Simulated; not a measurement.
# ZrSe₂ monolayer: how its atoms lie

ZrSe₂ monolayer; a = 3.701 Å in the plane. The picture shows the structure after relaxing cell and atoms with PBEsol with D3(BJ) dispersion.

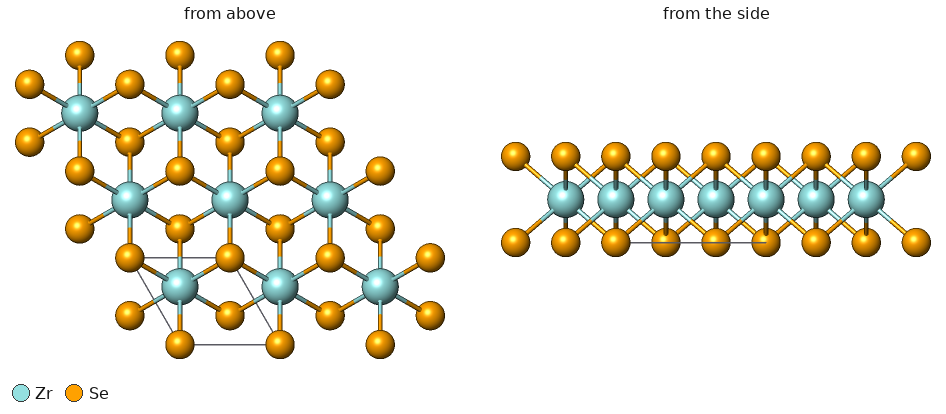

From bottom to top the planes hold Se, Zr, Se, and the layer measures 3.18 Å from the lowest to the highest nuclei. Each Zr has six Se neighbours, 2.66 Å away, at the corners of an octahedron. Seen from above, the upper and lower neighbours of Zr show at different places, turned by about 60°, which tells the octahedron from a prism.

Measured cost: 11 s on 4 threads of Intel Xeon 6975P-C (Granite Rapids), shared host (cell relaxation, PBEsol-D3(BJ), ZrSe2, 3 atoms, k-mesh 10×10×1, cutoff 420 eV).
